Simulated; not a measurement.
## Gd2InNi2: parallel and opposed starts

A self-consistent run ends on one state, which hangs on the start. Several orders of Gd2InNi2 are therefore started and their energies compared.

Program: an electronic-structure code. Level of theory: PBEsol with U = 6 eV on Gd f; plane-wave spin-polarised DFT, collinear, default PAW files, self-consistent single point. Results are calculated unless marked as measured.

## Step 1: Starting point

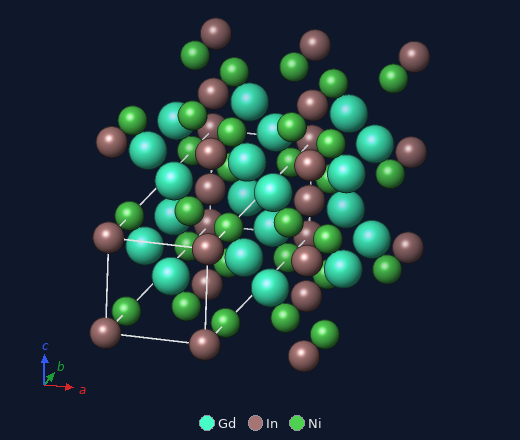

The starting structure, seen slightly off an axis (gadolinium teal, indium brown, nickel green). 2×1×2 cells are drawn. This picture shows the conventional cell, with its axes. Some periodic images of atoms are drawn too.

## Step 2: Run 1 (ferro ++++)

The first start has every moment pointing the same way.

Input file input.yaml:

```yaml
crystal:
  lattice:
    - [1.93712009, -7.11978855, 0.0]
    - [1.93712009, 7.11978855, 0.0]
    - [0.0, 0.0, 3.76263584]
  atoms:
    - { symbol: Gd, position: [0.36297805, 0.63702195, 0.5], spin: 7.0 }
    - { symbol: Gd, position: [0.63702195, 0.36297805, 0.5], spin: 7.0 }
    - { symbol: In, position: [0.0, 0.0, 0.0] }
    - { symbol: Ni, position: [0.20031101, 0.79968899, 0.0], spin: 1.0 }
    - { symbol: Ni, position: [0.79968899, 0.20031101, 0.0], spin: 1.0 }
magnetization:
  spin_polarized: true
kpoints:
  mp_grid: { grid: [10, 10, 10] }
hamiltonian:
  xc: pbesol
  hubbard:
    sites: [{ species: Gd, l: f, u_eff: 6.0 }]
    projectors: ortho-atomic
scf:
  occupations: { method: fermi_dirac, width: 0.1 }
  lower_state_search: "off"
checkpoint:
  write: ground.run
  compress: false
  write_wavefunctions: false
  write_every: 100000
output:
  write_density: true
  write_potential: true
  elf: true
  volumetric_format: npy
```

The run is started by

```sh
dft run input.yaml --threads 4 --pin off --max-ram 8192MiB --backend cpu --events-out ev --progress --plain --runs-dir out
```

Numbers of over 12 decimals in the logs are rounded to 6 here.

The log of the run:

```text
Engine: dft, aarch64-unknown-linux-gnu
Pseudopotentials: kind: paw
Pseudopotential: Gd, paw, valence charge 18, recommended cutoff 420 eV (normal), Gd.paw
Pseudopotential: In, paw, valence charge 13, recommended cutoff 420 eV (normal), In.paw
Pseudopotential: Ni, paw, valence charge 18, recommended cutoff 420 eV (normal), Ni.paw
Functional definition: PBEsol
  exchange = pbesol_x
  correlation = pbesol_c
Crystal: 5 atoms, lattice volume = 103.788 Å³
Basis set: ecut = 420 eV, 2037 PW (Γ)
Bands: 61, of which v1, the nominal top of the filled ones, is band 43 counted from 1 (42 counted from 0)
Symmetry: 8 space group operations
Space group: Cmmm (ITA 65), of the structure as read, at distance tolerance 4.7e-5 Å
Magnetic group: BNS 65.481 (UNI 579), of the structure as read, at distance tolerance 4.7e-5 Å
k-points: 186 of 1000
Non-local potential: Gd, projectors of the file, l = 0: 3, l = 1: 2, l = 2: 2, l = 3: 3
Non-local potential: In, projectors of the file, l = 0: 2, l = 1: 2, l = 2: 2, l = 3: 2
Non-local potential: Ni, projectors of the file, l = 0: 3, l = 1: 2, l = 2: 3, l = 3: 1
PAW form: soft (Blöchl's): semilocal exchange-correlation on the pseudo side does not see the compensation charge
PAW frozen core: Gd, regenerated for the run's functional, and the local potential with it (the file was generated under x = pbe(κ = 0.804, μ = 0.219515), c = pbe(β = 0.066725))
PAW frozen core: In, regenerated for the run's functional, and the local potential with it (the file was generated under x = pbe(κ = 0.804, μ = 0.219515), c = pbe(β = 0.066725))
PAW frozen core: Ni, regenerated for the run's functional, and the local potential with it (the file was generated under x = pbe(κ = 0.804, μ = 0.219515), c = pbe(β = 0.066725))
PAW one-centre angular grid: Gd, 590 points (default); XC on 64 Gauss nodes
PAW one-centre angular grid: In, 590 points (default); XC on 64 Gauss nodes
PAW one-centre angular grid: Ni, 590 points (default); XC on 64 Gauss nodes
Initial density: superposition of atomic densities (chi_scale 0.1, normalization cell, long waves kept (reshape's long-wave potential 0.01 eV rms))
Starting moments: Σ|m| = 16 μB on 4 of 5 sites
Initial wavefunctions: pseudopotential atomic-orbital guess
Functional: x = pbesol(κ = 0.804, μ = 0.123457), c = pbesol(β = 0.046)
SCF iter   1: F=—  HF=-35588.824100 eV  |F-HF|=—  |Δ(HF+E_count)|=         —  Δρ=2.45e-1 (↑1.95e-1 ↓2.45e-1)  dr2=8.89e0  dr2_m=4.56e1  M=15.842 μB ∫|m|=15.849 μB  β_m=0.30  ethr=3.10e-3  ⟨swp⟩=5.9  Hψ=77893  notcnv=0  defer=44
preconditioner: auto → Kerker (q_TF=auto, 2.639 Å⁻¹)  [metal: Δε(μ)=0.001 eV  Ē_g=11.539 eV  σ=0.100 eV  W_gap=0.00  n_scr=30 (ndim 8)  ℏωp=29.4 eV  f_vac=0.000  D(μ)=4.02/eV (n_scr^D=30)]
spin=Collinear: Kerker preconditioning applied to the charge; magnetization (m = ρ↑ − ρ↓) channel mixes plain (no charge-response kernel on spin).
SCF iter   2: F=—  HF=-35590.851842 eV  |F-HF|=—  |Δ(HF+E_count)|=    2.03e0  Δρ=1.72e-1 (↑1.48e-1 ↓1.72e-1)  dr2=4.15e0  dr2_m=2.42e1  M=15.607 μB ∫|m|=15.616 μB  β_m=0.30  ethr=3.10e-3  ⟨swp⟩=2.7  Hψ=40358  notcnv=0  defer=1254
SCF iter   3: F=—  HF=-35591.944572 eV  |F-HF|=—  |Δ(HF+E_count)|=    1.09e0  Δρ=1.25e-1 (↑1.13e-1 ↓1.25e-1)  dr2=1.99e0  dr2_m=1.32e1  M=15.280 μB ∫|m|=15.292 μB  β_m=0.30  ethr=3.10e-3  ⟨swp⟩=2.3  Hψ=39198  notcnv=0  defer=1259
SCF iter   4: F=—  HF=-35592.653249 eV  |F-HF|=—  |Δ(HF+E_count)|=   7.09e-1  Δρ=8.62e-2 (↑8.62e-2 ↓8.43e-2)  dr2=2.25e-1  dr2_m=6.89e0  M=15.138 μB ∫|m|=15.159 μB  β_m=0.30  ethr=2.34e-3  ⟨swp⟩=2.4  Hψ=32603  notcnv=0  defer=872
SCF iter   5: F=—  HF=-35592.987334 eV  |F-HF|=—  |Δ(HF+E_count)|=   3.34e-1  Δρ=6.35e-2 (↑6.35e-2 ↓5.98e-2)  dr2=2.93e-2  dr2_m=3.61e0  M=14.985 μB ∫|m|=15.022 μB  β_m=0.30  ethr=2.65e-4  ⟨swp⟩=2.5  Hψ=41637  notcnv=0  defer=872
SCF iter   6: F=—  HF=-35593.225300 eV  |F-HF|=—  |Δ(HF+E_count)|=   2.38e-1  Δρ=4.60e-2 (↑4.60e-2 ↓4.25e-2)  dr2=3.94e-2  dr2_m=1.86e0  M=14.873 μB ∫|m|=14.936 μB  β_m=0.30  ethr=3.45e-5  ⟨swp⟩=2.5  Hψ=44818  notcnv=0  defer=1111
SCF iter   7: F=—  HF=-35593.345599 eV  |F-HF|=—  |Δ(HF+E_count)|=   1.20e-1  Δρ=3.32e-2 (↑3.32e-2 ↓3.09e-2)  dr2=9.53e-3  dr2_m=9.78e-1  M=14.783 μB ∫|m|=14.885 μB  β_m=0.30  ethr=3.45e-5  ⟨swp⟩=2.5  Hψ=34829  notcnv=0  defer=1111
SCF iter   8: F=—  HF=-35593.408704 eV  |F-HF|=—  |Δ(HF+E_count)|=   6.31e-2  Δρ=2.37e-2 (↑2.25e-2 ↓2.37e-2)  dr2=1.25e-3  dr2_m=5.08e-1  M=14.712 μB ∫|m|=14.862 μB  β_m=0.30  ethr=1.12e-5  ⟨swp⟩=2.2  Hψ=38136  notcnv=0  defer=1182
Mixer restart at iter 8: flushing history
spin-set hold released at iteration 8 (site moments contracting): the magnetisation degrees of freedom join the quasi-Newton model from the next iteration; the mixer history was flushed
SCF iter   9: F=—  HF=-35593.442956 eV  |F-HF|=—  |Δ(HF+E_count)|=   3.43e-2  Δρ=1.73e-2 (↑1.67e-2 ↓1.73e-2)  dr2=4.78e-4  dr2_m=2.74e-1  M=14.659 μB ∫|m|=14.858 μB  β_m=0.65  ethr=1.47e-6  ⟨swp⟩=2.0  Hψ=34731  notcnv=0  defer=1182
[...]
SCF iter  14: F=—  HF=-35593.487773 eV  |F-HF|=—  |Δ(HF+E_count)|=   2.89e-5  Δρ=1.64e-4 (↑1.64e-4 ↓4.31e-5)  dr2=3.59e-5  dr2_m=6.46e-6  M=14.452 μB ∫|m|=14.909 μB  β_m=0.71  ethr=5.62e-7  ⟨swp⟩=1.5  Hψ=24368  notcnv=0  defer=1172
SCF iter  15: F=—  HF=-35593.487777 eV  |F-HF|=—  |Δ(HF+E_count)|=   4.87e-6  Δρ=8.06e-5 (↑6.38e-5 ↓8.06e-5)  dr2=1.66e-5  dr2_m=2.15e-7  M=14.453 μB ∫|m|=14.913 μB  β_m=0.82  ethr=4.23e-8  ⟨swp⟩=1.5  Hψ=23984  notcnv=0  defer=1178
SCF iter  16: F=—  HF=-35593.487777 eV  |F-HF|=—  |Δ(HF+E_count)|=   5.09e-7  Δρ=2.03e-5 (↑8.16e-6 ↓2.03e-5)  dr2=5.15e-7  dr2_m=6.49e-8  M=14.454 μB ∫|m|=14.914 μB  β_m=0.91  ethr=1.95e-8  ⟨swp⟩=1.1  Hψ=21494  notcnv=0  defer=1178
iter 17 met the thresholds in force, and the SCF goes on: an eigenvalue changes by 0.86 meV, over its tolerance of 0.50 meV (output.eigenvalues, Limitations)
SCF iter  17: F=-35593.487777 eV  HF=-35593.487777 eV  |F-HF|=2.68e-8  |Δ(HF+E_count)|=   6.97e-8  Δρ=5.94e-6 (↑5.94e-6 ↓1.57e-6)  dr2=3.00e-8  dr2_m=1.01e-8  M=14.454 μB ∫|m|=14.915 μB  β_m=0.92  ethr=1.18e-10  ⟨swp⟩=9.8  Hψ=84252  notcnv=0
iter 18 met the thresholds in force, and the SCF goes on: an eigenvalue changes by 0.97 meV, over its tolerance of 0.50 meV (output.eigenvalues, Limitations)
SCF iter  18: F=-35593.487777 eV  HF=-35593.487777 eV  |F-HF|=3.73e-8  |Δ(HF+E_count)|=   1.26e-8  Δρ=3.97e-6 (↑2.92e-6 ↓3.97e-6)  dr2=4.31e-8  dr2_m=5.36e-10  M=14.454 μB ∫|m|=14.915 μB  β_m=1.00  ethr=3.53e-11  ⟨swp⟩=1.7  Hψ=57215  notcnv=0
Mixer restart at iter 18: flushing history
SCF iter  19: F=-35593.487770 eV  HF=-35593.487777 eV  |F-HF|=7.63e-6  |Δ(HF+E_count)|=   4.97e-7  Δρ=4.85e-5 (↑4.85e-5 ↓3.89e-5)  dr2=7.90e-6  dr2_m=2.26e-8  M=14.454 μB ∫|m|=14.915 μB  β_m=1.00  ethr=3.53e-11  ⟨swp⟩=2.9  Hψ=39796  notcnv=0  κ⁻¹=1.0e0(r=1)
SCF iter  20: F=-35593.487777 eV  HF=-35593.487777 eV  |F-HF|=3.12e-9  |Δ(HF+E_count)|=   4.98e-7  Δρ=6.21e-7 (↑6.21e-7 ↓4.97e-7)  dr2=3.63e-9  dr2_m=1.37e-10  M=14.454 μB ∫|m|=14.915 μB  ethr=3.53e-11  ⟨swp⟩=1.7  Hψ=68260  notcnv=0
SCF 1 converged in 20 iterations: F = -35593.487777 eV  dr2 = 3.63e-9
  greatest PAW one-centre occupation: 1.001 electrons in one spin orbital (limit 2), on the Ni atom at site 4 (counted from 0), in its partial waves of l = 1
SCF converged after 20 iterations
an eigenvalue changed by more than its tolerance at an iteration that met the thresholds in force, so the SCF went on 2 times, its first undamped step at iteration 18: the last check found none over its tolerance
Magnetization: 14.4540 μB (49.7270 up, 35.2730 down)
Absolute magnetization: 14.9131 μB (∫|ρ↑−ρ↓|, with the PAW one-centre terms)
Spin contamination: 0.1023 ħ² per cell (⟨S²⟩ above its minimum at these occupations)
Per-site moments (μB) at R_I (Å): [(7.074902, 1.174283), (7.074902, 1.174283), (-0.0011502, 1.176592), (-0.106883, 0.989565), (-0.106883, 0.989565)]
Free energy (F): -35593.487777 eV
Harris-Foulkes:  -35593.487777 eV  (|F-HF|=3.12e-9)
Internal energy: -35593.375544 eV  (E = F + TS)
E sigma→0 (E₀):  -35593.431660 eV
Entropy (-TS):   -0.112233 eV (-22.447 meV/atom)
Fermi energy:    14.117435 eV
--- Per-component energies (eV) ---
  E_band       = -714.656445
  E_kinetic    = 1625.764069
  E_local      = -14699.744980  (includes V_loc(G=0)·N_el)
  E_nonlocal   = 2220.192504
  E_hartree    = 6287.049053
  E_xc         = -848.769751
  E_vxc        = -827.213394  (∫ρ·V_xc dr)
  E_hubbard    = 0.198826  (on-site DFT+U / exact-exchange correction)
  E_vhub       = -41.723370  (the Hubbard potential's part of the band-sum identity)
  E_paw        = -19968.280186  (= ΣΔE_a)
  E_vpaw       = -1566.028221  (= ΣTr[D̂ρ^β])
  E_aug_tail   = 0.001076  (compensation charges beyond the density's cutoff)
  E_ewald      = -10211.738976
  E_core_change = 1.952822  (= ΣΔE_core)
  E_smearing   = -0.112233  (= −TS)
  E_closure    = -0.000000  (closes the sum)
  Σ components = -35593.487777   (vs F -35593.487777, Δ=0.00e0)
--- Band table (eV; the first three rows and the last of 372) ---
  k-point 0 ↑: bands = [... 39 lower, 11.1451, 11.7606, 11.7662, 12.1696, 12.3163, 12.7972, 12.8027, 13.2020, ... 14 higher]
  k-point 1 ↑: bands = [... 39 lower, 11.1938, 11.6759, 11.8597, 12.1073, 12.3290, 12.7595, 12.8138, 13.1943, ... 14 higher]
  k-point 2 ↑: bands = [... 39 lower, 11.3014, 11.6253, 11.9318, 11.9704, 12.3966, 12.6698, 12.8446, 13.1649, ... 14 higher]
  k-point 185 ↓: bands = [... 39 lower, 17.2572, 17.2711, 17.3002, 17.3185, 17.4034, 17.4036, 17.4185, 17.4411, ... 14 higher]
Occupation matrices written to <dir>
```

The job ended after 1.7 min (4 threads of Arm Neoverse V1, shared host; peak memory 2 GiB).

Reading the cycles: dr2 is the Hartree energy of the density residual (eV), the measure of convergence; HF is the Harris–Foulkes estimate of the energy, which meets the free energy F at convergence.

Site moment by atom:

```csv
atom,site moment (μB)
Gd1,7.07
Gd2,7.07
In3,0.00
Ni4,-0.11
Ni5,-0.11
```

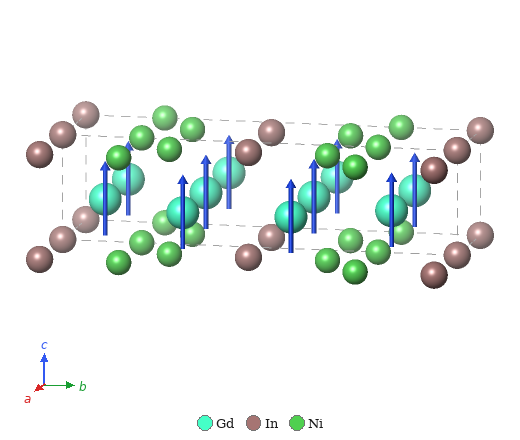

Site moment as arrows, the longest 7.07 μB. Up and down stand for the sign. Arrows give size and sign along the axis of quantisation, drawn up and down the page. 2×1×1 conventional cells are drawn. Some periodic images of atoms are drawn too.

The run ends ferromagnetic, with moments up to 7.07 μB; some typed moments fell under 0.15 μB.

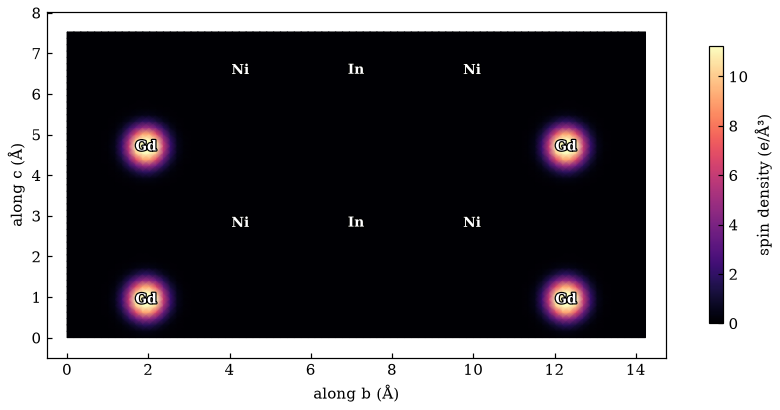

Spin density in the bc plane of the conventional cell at fractional x = 0.000, with atoms of Gd and In and Ni within 0.2 Å of it. The map starts off the cell's origin, so that atoms lie inside it.

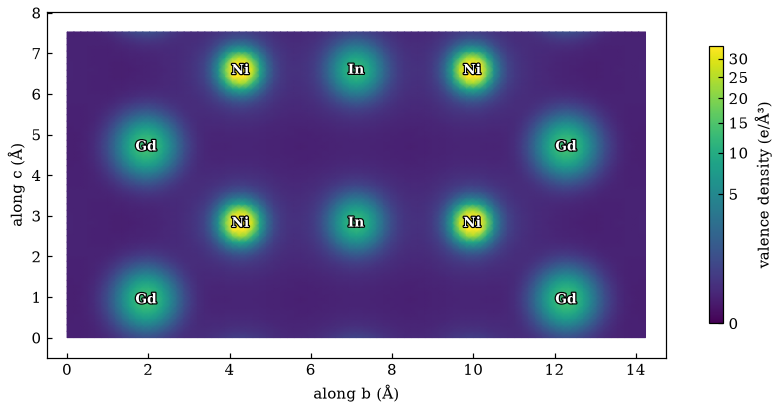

Valence density in the bc plane of the conventional cell at fractional x = 0.000, with atoms of Gd and In and Ni within 0.2 Å of it. It is the smooth field of the valence electrons, not physical close to the nuclei. The map starts off the cell's origin, so that atoms lie inside it. The colour scale is stretched toward low values.

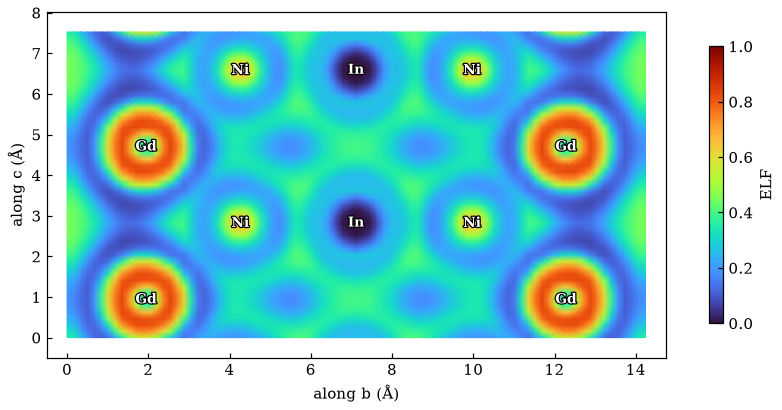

ELF in the bc plane of the conventional cell at fractional x = 0.000, with atoms of Gd and In and Ni within 0.2 Å of it. It is the smooth field of the valence electrons, not physical close to the nuclei. The map starts off the cell's origin, so that atoms lie inside it.

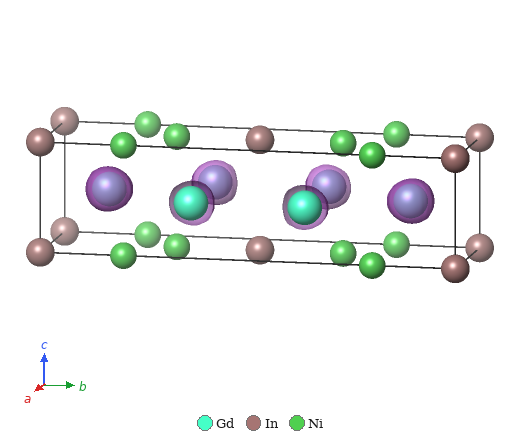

Surface of ELF = 0.76.

## Step 3: Run 2 (antiferro +−+−)

Now an order with opposed moments, at the same cutoff and smearing.

input.yaml, the sections that differ from step 2:

```yaml
crystal:
  lattice:
    - [1.93712009, -7.11978855, 0.0]
    - [1.93712009, 7.11978855, 0.0]
    - [0.0, 0.0, 3.76263584]
  atoms:
    - { symbol: Gd, position: [0.36297805, 0.63702195, 0.5], spin: 7.0 }
    - { symbol: Gd, position: [0.63702195, 0.36297805, 0.5], spin: -7.0 }
    - { symbol: In, position: [0.0, 0.0, 0.0] }
    - { symbol: Ni, position: [0.20031101, 0.79968899, 0.0], spin: 1.0 }
    - { symbol: Ni, position: [0.79968899, 0.20031101, 0.0], spin: -1.0 }
# magnetization, kpoints, hamiltonian, scf, checkpoint: as in step 2
# output: removed
```

The log of the run:

```text
[...]
Crystal: 5 atoms, lattice volume = 103.788 Å³
Basis set: ecut = 420 eV, 2037 PW (Γ)
Bands: 61, of which v1, the nominal top of the filled ones, is band 43 counted from 1 (42 counted from 0)
Symmetry: 4 space group operations
[...]
k-points: 186 of 1000 (time reversal used)
[...]
Starting moments: Σ|m| = 16 μB on 4 of 5 sites
Starting magnetic order: antiferromagnet; an inversion exchanges its spin sublattices: spin-degenerate at every k-point
[...]
SCF iter   1: F=—  HF=-35589.092805 eV  |F-HF|=—  |Δ(HF+E_count)|=         —  Δρ=2.18e-1 (↑2.18e-1 ↓2.18e-1)  dr2=7.95e0  dr2_m=4.45e1  M=0.000 μB ∫|m|=15.782 μB  β_m=0.30  ethr=3.10e-3  ⟨swp⟩=5.3  Hψ=77015  notcnv=0  defer=626
[...]
SCF iter  19: F=-35593.479557 eV  HF=-35593.479557 eV  |F-HF|=3.30e-9  |Δ(HF+E_count)|=   2.74e-9  Δρ=1.14e-6 (↑1.14e-6 ↓8.87e-7)  dr2=3.11e-9  dr2_m=1.47e-10  M=-0.000 μB ∫|m|=14.702 μB  ethr=9.16e-11  ⟨swp⟩=1.4  Hψ=46174  notcnv=0
SCF 1 converged in 19 iterations: F = -35593.479557 eV  dr2 = 3.11e-9
[...]
SCF converged after 19 iterations
[...]
Magnetization: -0.0000 μB (42.5000 up, 42.5000 down)
Absolute magnetization: 14.7037 μB (∫|ρ↑−ρ↓|, with the PAW one-centre terms)
[...]
Per-site moments (μB) at R_I (Å): [(7.061732, 1.174283), (-7.061730, 1.174283), (3.5328053870018587e-8, 1.176592), (0.051218, 0.989565), (-0.051224, 0.989565)]
Free energy (F): -35593.479557 eV
[...]
Internal energy: -35593.367800 eV  (E = F + TS)
E sigma→0 (E₀):  -35593.423678 eV
Entropy (-TS):   -0.111756 eV (-22.351 meV/atom)
Fermi energy:    14.116115 eV
[...]
Occupation matrices written to <dir>
```

Run time: 2.5 min. Hardware: 4 threads; peak memory 2.1 GiB; 9.8 min of CPU time.

Site moment by atom:

| atom | site moment (μB) |
| --- | --- |
| Gd1 | 7.06 |
| Gd2 | -7.06 |
| In3 | 0.00 |
| Ni4 | 0.05 |
| Ni5 | -0.05 |

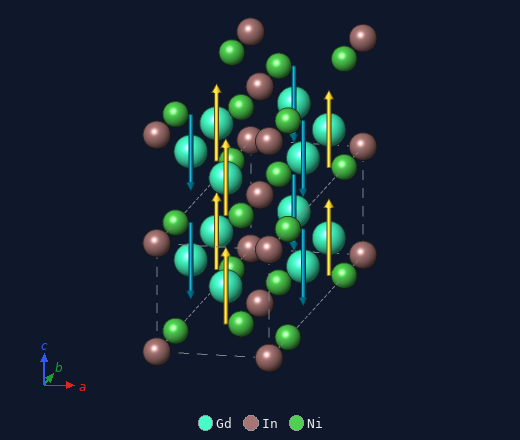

Site moment as arrows, the longest 7.06 μB. Up and down stand for the sign. Arrows give size and sign along the axis of quantisation, drawn up and down the page. The two directions have two colours. 1×1×2 conventional cells are drawn. Some periodic images of atoms are drawn too.

The run ends antiferromagnetic, with moments up to 7.06 μB; some typed moments fell under 0.15 μB, 1.64 meV an atom above the first run in free energy.

(Continued in part 2 of 2.)

[Logs and program files are shortened in this print: banners, set-up blocks, solver, clock and traceback lines can be left out without a mark of their own.]

[Logs are printed without paths, hosts, clocks, repeated set-up lines and the standing remarks that a program may print on its own settings, such as how far it seeks lower states.]

[Hosts, paths, dates, database ids (printed as entryN), source tags and the programs' standing remarks are cut or masked in the printed files.]

[Where a cell is said to come from a database of computed structures, the database is the Materials Project.]
